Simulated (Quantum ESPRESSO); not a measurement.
# InTe (Pm-3m): the Te K absorption edge, part 2 of 4

Aim: the near-edge shape at the Te K edge of InTe (Pm-3m), and what the core hole does to it.

Quantum ESPRESSO 7.5; X-ray absorption near-edge structure, plane-wave PAW LDA, one-electron final states by a Lanczos continued fraction.

So far. Step 2 (The field without a hole): The mesh shows no gap, so the system is treated as a metal and the core electron is put at the Fermi level (neutral cell). Step 3 (Spectrum without a core hole, Te atom 1): Main maxima below 30 eV (height): 26.8 eV (1.24). A K edge sees empty p states on the absorber.

### Step 6. Supercell with XCH, Te atom 1

Level of this step: plane-wave PAW DFT, LDA, scalar-relativistic, self-consistent field (Quantum ESPRESSO).

The holes are 6.3 Å apart. The excited electron is kept in the cell, where it fills the lowest empty states and screens the hole.

Input file scf.in:

```
&control
   calculation='scf', prefix='x', pseudo_dir='../pp', outdir='tmp', tprnfor=.true.
/
&system
   ibrav=0, nat=8, ntyp=3, nbnd=48
   ecutwfc=41, ecutrho=240
   occupations='smearing', smearing='mv', degauss=0.015
/
&electrons
   conv_thr=8.0e-08, electron_maxstep=120
   mixing_beta=0.5
/
ATOMIC_SPECIES
Te0 1.0 Te.lda-n-kjpaw-1sch.UPF
Te 1.0 Te.lda-n-kjpaw.UPF
In 1.0 In.lda-dn-kjpaw.UPF
CELL_PARAMETERS angstrom
  3.61000000 3.61000000 3.61000000
  -3.61000000 3.61000000 -3.61000000
  -3.61000000 -3.61000000 3.61000000
ATOMIC_POSITIONS crystal
Te0  0.50000000 0.00000000 0.00000000
Te   0.50000000 0.50000000 0.50000000
Te   0.00000000 0.00000000 0.50000000
Te   0.00000000 0.50000000 0.00000000
In   0.00000000 0.00000000 0.00000000
In   0.00000000 0.50000000 0.50000000
In   0.50000000 0.00000000 0.50000000
In   0.50000000 0.50000000 0.00000000
K_POINTS automatic
5 5 5 0 0 0
```

On the command line:

```sh
> OMP_NUM_THREADS=1 mpirun --oversubscribe --bind-to none -np 4 pw.x -nk 4 -in scf.in > scf.out
```

Output:

```text
     [... banner and references ...]
[banner, memory and clock lines left out]
using ibrav=0 with symmetry is DISCOURAGED, use correct ibrav instead

     G-vector sticks info

     bravais-lattice index     =            0
     lattice parameter (alat)  =      11.8159  a.u.
     unit-cell volume          =    1269.9254 (a.u.)^3
     number of atoms/cell      =            8
     number of atomic types    =            3
     number of electrons       =        77.00
     number of Kohn-Sham states=           48
     kinetic-energy cutoff     =      41.0000  Ry
     charge density cutoff     =     240.0000  Ry
     scf convergence threshold =      8.0E-08
     mixing beta               =       0.5000
     number of iterations used =            8  plain     mixing
     Exchange-correlation= SLA  PZ   NOGX NOGC
                           (   1   1   0   0   0   0   0)

     celldm(1)=  11.815897  celldm(2)=   0.000000  celldm(3)=   0.000000
     celldm(4)=   0.000000  celldm(5)=   0.000000  celldm(6)=   0.000000

     crystal axes: (cart. coord. in units of alat)
               a(1) = (   0.577350   0.577350   0.577350 )
               a(2) = (  -0.577350   0.577350  -0.577350 )
               a(3) = (  -0.577350  -0.577350   0.577350 )

     reciprocal axes: (cart. coord. in units 2 pi/alat)
               b(1) = ( -0.000000  0.866025  0.866025 )
               b(2) = ( -0.866025  0.866025  0.000000 )
               b(3) = ( -0.866025  0.000000  0.866025 )

     PseudoPot. #1 for Te:     Pseudo is Projector augmented-wave + core cor, Zval =  7.0

     PseudoPot. #2 for Te:     Pseudo is Projector augmented-wave + core cor, Zval =  6.0

[...]
Davidson diagonalization with overlap
     ethr =  4.78E-10,  avg # of iterations =  4.0

     End of self-consistent calculation

          k =-0.0000 0.0000 0.0000 (  5481 PWs)   bands (ev):

    -4.1294  -3.7604  -3.7604  -3.5973  -3.5973  -3.5111  -3.5111  -3.5111
    -3.4835  -3.4835  -3.4835  -3.4595  -3.4595  -3.4595  -3.4077  -3.4077
    -3.4077  -3.3173  -3.3173  -3.3173  -3.2298  -0.9920   0.4464   0.4464
     4.7373   4.7373   4.7373   5.3416   5.3416   5.3416   6.3656   6.3656
     6.3656   8.0627   8.8664   8.8664   8.8664  11.1802  11.1802  11.1802
    14.7826  14.7826  16.2814  16.2814  16.2814  16.6693  16.6693  16.6693

     [... bands of 9 further k-points ...]

     the Fermi energy is    10.9201 ev

!    total energy              =   -2979.67966168 Ry
     total all-electron energy =    -98978.457805 Ry
     estimated scf accuracy    <       0.00000001 Ry
     smearing contrib. (-TS)   =       0.00093788 Ry
     internal energy E=F+TS    =   -2979.68059955 Ry

     The total energy is F=E-TS. E is the sum of the following terms:
     one-electron contribution =    -127.74611300 Ry
     hartree contribution      =     133.23233682 Ry
     xc contribution           =    -248.00586628 Ry
     ewald contribution        =    -422.71283944 Ry
     one-center paw contrib.   =   -2314.44811765 Ry

     convergence has been achieved in   8 iterations

     Forces acting on atoms (cartesian axes, Ry/au):

     atom    1 type  1   force =     0.00000000    0.00000000   -0.00000000
     atom    2 type  2   force =     0.00000000   -0.00000000   -0.00000000
     atom    3 type  2   force =    -0.00000000    0.00000000    0.00000000
[...]
atom    7 type  3   force =    -0.00000000    0.00000000    0.00000000
     atom    8 type  3   force =     0.00000000   -0.00000000   -0.00000000

     Total force =     0.000000     Total SCF correction =     0.000000

     XML data file, charge density, pseudopotentials, collected wavefunctions
```

Wall time 21 s (4 MPI ranks of Arm Neoverse V2, shared host); peak memory 0.18 GiB; 82 s of CPU time.

Energy with the hole: -1346670.523 eV, cores included.

### Step 7. Spectrum with XCH, Te atom 1

The Lanczos recursion gives the spectrum without computing empty bands; each polarisation needs a run of its own on the full k mesh. xe0 is set between filled and empty states, and states below it are cut, here at the Fermi level, which holds the excited electron. The file of filecore holds the core orbital, taken from the hole-free data set.

Input file xspectra.in:

```
&input_xspectra
   calculation='xanes_dipole', edge='K'
   prefix='x', outdir='tmp', xiabs=1, xe0=10.9201
   xonly_plot=.false., x_save_file='xanes.sav'
   xniter=3000, xcheck_conv=20, xerror=0.005
   xcoordcrys=.false., xepsilon(1)=1, xepsilon(2)=0, xepsilon(3)=0
/
&plot
   xnepoint=501, xemin=-10, xemax=70, terminator=.true., cut_occ_states=.true.
   xgamma=0.4
/
&pseudos
   filecore='../Te.wfc'
/
&cut_occ
   cut_desmooth=0.1, cut_stepl=0.05, cut_stepu=0.05, cut_ierror=1e-5
/
5 5 5 0 0 0
```

On the command line:

```sh
> OMP_NUM_THREADS=1 mpirun --oversubscribe --bind-to none -np 4 xspectra.x -nk 4 -in xspectra.in > xspectra.out
```

Output:

```text
     [... banner and references ...]
Reading input_file

     calculation: xanes_dipole

     xepsilon  [cartesian coordinates]:   1.000000   0.000000   0.000000

     xonly_plot: FALSE
        => complete calculation: Lanczos + spectrum plot

     filecore (core-wavefunction file): ../Te.wfc

     main plot parameters:
        cut_occ_states: TRUE
        gamma_mode:  constant
        -> using xgamma [eV]:  0.40
        xemin [eV]: -10.00
        xemax [eV]:  70.00
        xnepoint:  501
        xe0 [eV]:  10.920100 (energy zero read in input file)

     WARNING: variable ef_r is obsolete

                      Reading SCF save directory: x.save

     tmp/x.save/

     Exchange-correlation= PZ
                           (   1   1   0   0   0   0   0)

     G-vector sticks info

                           Getting the Fermi energy

     From SCF save directory:
        ehomo [eV]:   11.1802 (highest occupied level)
        elumo [eV]:   11.3052 (lowest occupied level)
        ef    [eV]:   11.1802

     -> ef (in eV) will be written in x_save_file

                           Energy zero of the spectrum

     -> ef will NOT be used as energy zero of the spectrum
       (because xe0 read in input file)

     G-vector sticks info

     bravais-lattice index     =            0
     lattice parameter (alat)  =      11.8159  a.u.
     unit-cell volume          =    1269.9254 (a.u.)^3
     number of atoms/cell      =            8
     number of atomic types    =            3
     number of electrons       =        77.00
     number of Kohn-Sham states=           48
     kinetic-energy cutoff     =      41.0000  Ry
     charge density cutoff     =     240.0000  Ry
     Exchange-correlation= PZ
                           (   1   1   0   0   0   0   0)

     celldm(1)=  11.815897  celldm(2)=   0.000000  celldm(3)=   0.000000
     celldm(4)=   0.000000  celldm(5)=   0.000000  celldm(6)=   0.000000

     crystal axes: (cart. coord. in units of alat)
               a(1) = (   0.577350   0.577350   0.577350 )
               a(2) = (  -0.577350   0.577350  -0.577350 )
               a(3) = (  -0.577350  -0.577350   0.577350 )

     reciprocal axes: (cart. coord. in units 2 pi/alat)
               b(1) = ( -0.000000  0.866025  0.866025 )
               b(2) = ( -0.866025  0.866025  0.000000 )
               b(3) = ( -0.866025  0.000000  0.866025 )

     PseudoPot. #1 for Te:     Pseudo is Projector augmented-wave + core cor, Zval =  7.0

     PseudoPot. #2 for Te:     Pseudo is Projector augmented-wave + core cor, Zval =  6.0

     PseudoPot. #3 for In:     Pseudo is Projector augmented-wave + core cor, Zval = 13.0

     atomic species   valence    mass     pseudopotential
     Te0               7.00     1.00000     Te( 1.00)
     Te                6.00     1.00000     Te( 1.00)
     In               13.00     1.00000     In( 1.00)

     48 Sym. Ops., with inversion, found

   Cartesian axes

     site n.     atom                  positions (alat units)
         1        Te0    tau(   1) = (   0.2886751   0.2886751   0.2886751  )
         2        Te     tau(   2) = (  -0.2886751   0.2886751   0.2886751  )
         3        Te     tau(   3) = (  -0.2886751  -0.2886751   0.2886751  )
         4        Te     tau(   4) = (  -0.2886751   0.2886751  -0.2886751  )
         5        In     tau(   5) = (   0.0000000   0.0000000   0.0000000  )
         6        In     tau(   6) = (  -0.5773503   0.0000000   0.0000000  )
         7        In     tau(   7) = (   0.0000000   0.0000000   0.5773503  )
         8        In     tau(   8) = (   0.0000000   0.5773503   0.0000000  )

     number of k points=   125  Marzari-Vanderbilt smearing, width (Ry)=  0.0150

     Number of k-points >= 100: set verbosity='high' to print them.

     Dense  grid:    79837 G-vectors     FFT dimensions: (  60,  60,  60)

     Smooth grid:    44843 G-vectors     FFT dimensions: (  50,  50,  50)

     The potential is recalculated from file :
     tmp/x.save/charge-density

     Starting wfcs are   52 atomic wfcs
     Checking if some PAW data can be deallocated...

               Reading core wavefunction file for the absorbing atom

     ../Te.wfc successfully read

                              Attributing the PAW radii
                     for the absorbing atom [units: Bohr radius]

        PAW proj 1: r_paw(l= 0)= 3.15  (1.5*r_cut)
        PAW proj 2: r_paw(l= 0)= 3.15  (1.5*r_cut)
        PAW proj 3: r_paw(l= 1)= 3.45  (1.5*r_cut)
        PAW proj 4: r_paw(l= 1)= 3.45  (1.5*r_cut)
        PAW proj 5: r_paw(l= 2)= 3.60  (1.5*r_cut)
        PAW proj 6: r_paw(l= 2)= 3.60  (1.5*r_cut)

        NB: The calculation will not necessary use all these r_paw values.
            - For a edge in the electric-dipole approximation,
              only the r_paw(l=1) values are used.
            - For a K edge in the electric-quadrupole approximation,
              only the r_paw(l=2) values are used.

            - For a L2 or L3 edge in the electric-quadrupole approximation,

              all projectors (s, p and d) are used.

                          Starting XANES calculation
                     in the electric dipole approximation

     Method of calculation based on the Lanczos recursion algorithm
        - STEP 1: Construction of a kpoint-dependent Lanczos basis,
          in which the Hamiltonian is tridiagonal (each 'iter'
          corresponds to the calculation of one more Lanczos vector)
        - STEP 2: Calculation of the cross-section as a continued fraction
          averaged over the k-points.

     ... Begin STEP 1 ...

        Radial transition matrix element(s) used in the calculation of the
        initial vector of the Lanczos basis (|tilde{phi}_abs> normalized)
        | For PAW proj. (l=1) #1: radial matrix element =   0.001121540
        | For PAW proj. (l=1) #2: radial matrix element =   0.001552295

NB: the    32 k-point are not all listed below because npool=  4
        |-------------------------------------------------------------
        ! k-point #     1:  (-0.0000,  0.0000,  0.0000),  0.0160,   1
        |-------------------------------------------------------------
 okvan= T
        |   Norm of the initial Lanczos vector: 0.16055785E-02
        |   Estimated error at iter     20:   1.00903270
        |   Estimated error at iter     40:   0.57691624
        |   Estimated error at iter     60:   0.42633290
        |   Estimated error at iter     80:   0.14936084
        |   Estimated error at iter    100:   0.19065904
[...]
!   => CONVERGED at iter    180 with error=  0.00012320
        |-------------------------------------------------------------
        ! k-point #     2:  (-0.1732,  0.0000,  0.1732),  0.0160,   1
        |-------------------------------------------------------------
 okvan= T
        |   Norm of the initial Lanczos vector: 0.16055874E-02
[...]
!   => CONVERGED at iter    460 with error=  0.00470318
        |-------------------------------------------------------------
     [... 29 further k-points ...]
        ! k-point #    32:  (-0.3464,  0.3464,  0.3464),  0.0160,   1
        |-------------------------------------------------------------
 okvan= T
        |   Norm of the initial Lanczos vector: 0.16055889E-02
[...]
|   Estimated error at iter    400:   0.01198440
        |   Estimated error at iter    420:   0.01115795
        |   Estimated error at iter    440:   0.01100298
        !   => CONVERGED at iter    460 with error=  0.00430840

     Results of STEP 1 successfully written in x_save_file
     x_save_file name:
     ->  xanes.sav
     x_save_file version:  2

     ... End STEP 1 ...

     ... Begin STEP 2 ...

     The spectrum is calculated using the following parameters:
        xe0 [eV]:   10.9201
        the occupied states are elimintate from the spectrum
        xemin [eV]: -10.00
        xemax [eV]:  70.00
        xnepoint:  501
        constant broadening parameter [eV]:    0.400
        Core level energy [eV]: -0.3181E+05
         (from electron binding energy of neutral atoms in X-ray data booklet)

     Cross-section successfully written in xanes.dat

     ... End STEP 2 ...

                                END JOB XSpectra
```

Run time: 87 s. Hardware: 4 MPI ranks; peak memory 0.13 GiB; 5.8 min of CPU time.

The Te K spectrum, Te atom 1, excited-electron core hole (neutral cell) (energy from the energy zero of the input (xe0, at the border of filled and empty states); intensity scaled to a mean of 1 over the first 20 eV; folded afterwards to Lorentzian half width 4.95 eV; the points at xe0, where the cut of filled states can leave a spike, are interpolated):

| E (eV) | intensity |
| --- | --- |
| -2.0 | 0.48 |
| -0.5 | 0.61 |
| 1.0 | 0.74 |
| 2.5 | 0.86 |
| 4.0 | 0.94 |
| 5.5 | 0.99 |
| 7.0 | 1.00 |
| 8.5 | 1.00 |
| 10.0 | 1.01 |
| 11.5 | 1.04 |
| 13.0 | 1.06 |
| 14.5 | 1.07 |
| 16.0 | 1.09 |
| 17.5 | 1.11 |
| 19.0 | 1.13 |
| 20.5 | 1.16 |
| 22.0 | 1.18 |
| 23.5 | 1.21 |
| 25.0 | 1.22 |
| 26.5 | 1.23 |
| 28.0 | 1.21 |
| 29.5 | 1.18 |
| 31.0 | 1.14 |

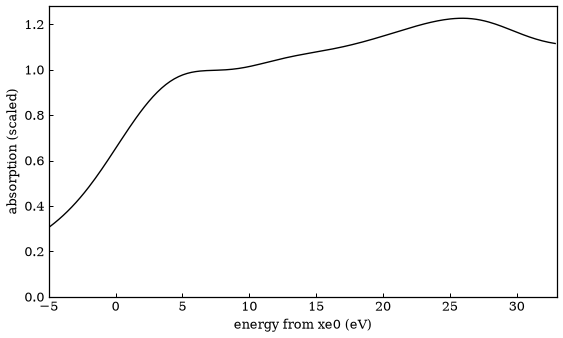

The Te K edge, Te atom 1, excited-electron core hole (neutral cell): main maxima at 26.0 eV.

Main maxima below 30 eV (height): 26.0 eV (1.23). 

### Step 8. Spectrum with XCH, other settings, Te atom 1

A test of how far the spectrum depends on this setting.

Changed against the first core-hole run: k mesh from sound to coarse.

xspectra.in, as its differences from that of step 7:

```diff
@@ -17,2 +17,2 @@
 /
-5 5 5 0 0 0
+4 4 4 0 0 0
```

Output:

```text
     [... banner and references ...]
Reading input_file

     calculation: xanes_dipole

     xepsilon  [cartesian coordinates]:   1.000000   0.000000   0.000000

     xonly_plot: FALSE
        => complete calculation: Lanczos + spectrum plot

     filecore (core-wavefunction file): ../Te.wfc

     main plot parameters:
        cut_occ_states: TRUE
        gamma_mode:  constant
        -> using xgamma [eV]:  0.40
        xemin [eV]: -10.00
        xemax [eV]:  70.00
        xnepoint:  501
        xe0 [eV]:  10.920100 (energy zero read in input file)

[...]
x_save_file name:
     ->  xanes.sav
     x_save_file version:  2

     ... End STEP 1 ...

     ... Begin STEP 2 ...

     The spectrum is calculated using the following parameters:
        xe0 [eV]:   10.9201
        the occupied states are elimintate from the spectrum
        xemin [eV]: -10.00
        xemax [eV]:  70.00
        xnepoint:  501
        constant broadening parameter [eV]:    0.400
        Core level energy [eV]: -0.3181E+05
         (from electron binding energy of neutral atoms in X-ray data booklet)

     Cross-section successfully written in xanes.dat

     ... End STEP 2 ...

                                END JOB XSpectra
```

It took 39 s on 4 MPI ranks; peak memory 0.13 GiB; 2.6 min of CPU time.

These settings depart from the first run's and aren't meant as converged.

Against the first run the r.m.s. difference is 1 %. The highest intensity below 24 eV stays at 23.9 eV.

```csv
E (eV),first run,this run
-2.0,0.48,0.50
-0.5,0.61,0.63
1.0,0.74,0.76
2.5,0.86,0.87
4.0,0.94,0.95
5.5,0.99,0.99
7.0,1.00,1.00
8.5,1.00,1.00
10.0,1.01,1.01
11.5,1.04,1.03
13.0,1.06,1.05
14.5,1.07,1.07
16.0,1.09,1.08
17.5,1.11,1.10
19.0,1.13,1.12
20.5,1.16,1.15
22.0,1.18,1.18
23.5,1.21,1.20
25.0,1.22,1.22
26.5,1.23,1.22
28.0,1.21,1.20
29.5,1.18,1.17
31.0,1.14,1.14
```

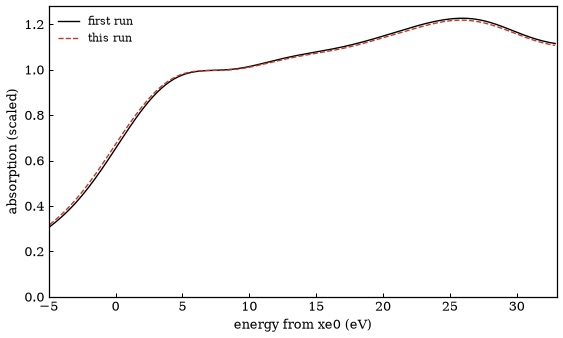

This run beside the first core-hole run.

### Step 9. The atom with a core hole

The transition-state run needs a data set with half a core electron removed.

Input file Te.lda-n-kjpaw-1shch.ld1.in:

```
&input
   title='Te', zed=52., rel=1, iswitch=3, dft='PZ',
   config='1s1.5 2s2 2p6 3s2 3p6 3d10 4s2 4p6 5s2 5p4.5 4d10 5d-1'
/
&inputp
   file_pseudopw='Te.lda-n-kjpaw-1shch.UPF', author='',
   lpaw=.true.,
   pseudotype=3,
   lloc=-1,
   rcloc=2.1,
   which_augfun='PSQ',
   rmatch_augfun_nc=.true.,
   nlcc=.true.,
   new_core_ps=.true.,
   rcore=1.8,
   tm=.true.,
   zval=6.5,
   lgipaw_reconstruction=.true., use_paw_as_gipaw=.true.
/
6
5S  1  0  2.00  0.00  1.70  2.10  0.0
5S  1  0  0.00  6.30  1.70  2.10  0.0
5P  2  1  4.50  0.00  1.60  2.30  0.0
5P  2  1  0.00  6.30  1.60  2.30  0.0
5D  3  2  0.00  0.50  1.60  2.40  0.0
5D  3  2  0.00  4.30  1.60  2.40  0.0
```

On the command line:

```sh
> ld1.x < Te.lda-n-kjpaw-1shch.ld1.in > Te.lda-n-kjpaw-1shch.ld1.out
```

Output:

```text
     [... banner and references ...]
PAW data will be used for GIPAW calculation
     --------------------------- All-electron run ----------------------------

     Te
     scalar relativistic calculation

     atomic number is 52.00
     dft =PZ   lsd =0 sic =0 latt =0  beta=0.20 tr2=1.0E-14
     Exchange-correlation= PZ
                           (   1   1   0   0   0   0   0)
     mesh =1245 r(mesh) =  99.36066 a.u. xmin = -7.00 dx = 0.01250
     1 Ry =  13.60569312 eV, c = 137.03599908

     n l     nl                  e(Ry)          e(Ha)          e(eV)
[...]
2 1     5P   1( 4.50)       -0.49160       -0.49160        0.00000

     eps = 2.1E-15  iter =  3

     Etot =  -12411.143491 Ry,   -6205.571745 Ha, -168862.209641 eV
     Etotps =  -336.811024 Ry,    -168.405512 Ha,   -4582.547439 eV

     Ekin =      39.830321 Ry,      19.915160 Ha,     541.919123 eV
     Encl =     -69.652089 Ry,     -34.826045 Ha,    -947.664948 eV
     Ehrt =      15.975643 Ry,       7.987821 Ha,     217.359695 eV
     Ecxc =    -322.964899 Ry,    -161.482450 Ha,   -4394.161309 eV
     (Ecc =     -10.640088 Ry,      -5.320044 Ha,    -144.765775 eV)

     ---------------------- End of pseudopotential test ----------------------
```

Wall time 0.78 s (1 MPI rank); peak memory 0.13 GiB.

(Part 2 of 4 ends here.)

[Banner, clock and machine lines of the logs are left out without a mark of their own.]

[Logs are printed without paths, hosts, clocks, repeated set-up lines and the standing remarks that a program may print on its own settings, such as how far it seeks lower states.]

[Hosts, paths, dates, database ids (printed as entryN), source tags and the programs' standing remarks are cut or masked in the printed files.]

[Lists of maxima count a maximum above −3 eV only where it reaches 4 % of the highest in the window and stands out from its surroundings by 2 % of it (1.5 % where it reaches 55 %); shoulders and weaker maxima are passed over, and of the rest the first, up to two pre-edge ones and the few strongest are named.]
